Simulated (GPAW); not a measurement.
# NbRu: near-edge structure at the Ru L₃ edge

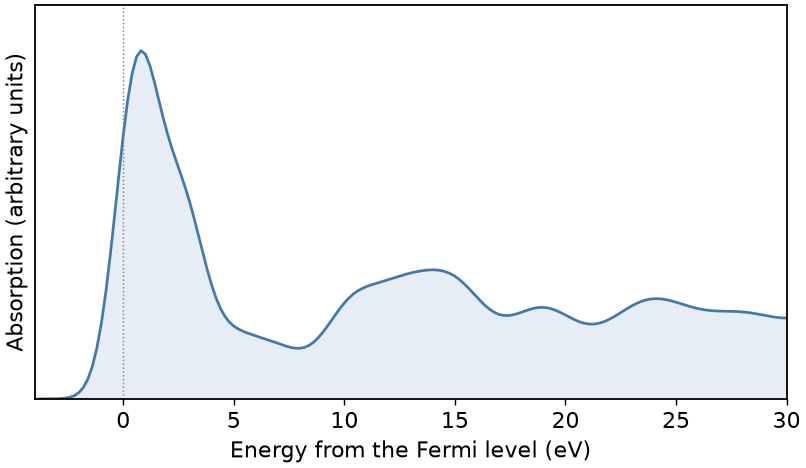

NbRu in the cubic space group Pm3̄m, with a = 3.184 Å. Nearest to the absorbing atom are eight Nb at 2.76 Å and six Ru at 3.18 Å. The Ru L₃ edge was computed with LDA in GPAW, from dipole transitions into the empty bands. One of the 18 atoms of the repeated cell carries a core hole, and the excited electron sits in the lowest empty state. Each line is drawn as a Gaussian of 2 eV full width that widens to 3.5 eV at 25 eV.

The curve peaks 0.8 eV above the Fermi level, with others at 14.0 eV, 18.9 eV and 24.1 eV. The L₂ edge, which follows at higher energy, isn't included. The cell is small for a core hole: its images are 7.1 Å away.

Wall times of the underlying runs (GPAW, LDA, NbRu, cutoff 430 eV), all on 4 MPI ranks of Arm Neoverse V2, shared host:

| run | atoms | k-mesh | spectrum's k-mesh | empty bands | core hole | wall time |
| --- | --- | --- | --- | --- | --- | --- |
| SCF | 2 | 8×8×8 | – | – | – | 5.4 s |
| core-level spectrum | 18 | 4×4×4 | 4×4×4 | 265 | XCH | 23 min |
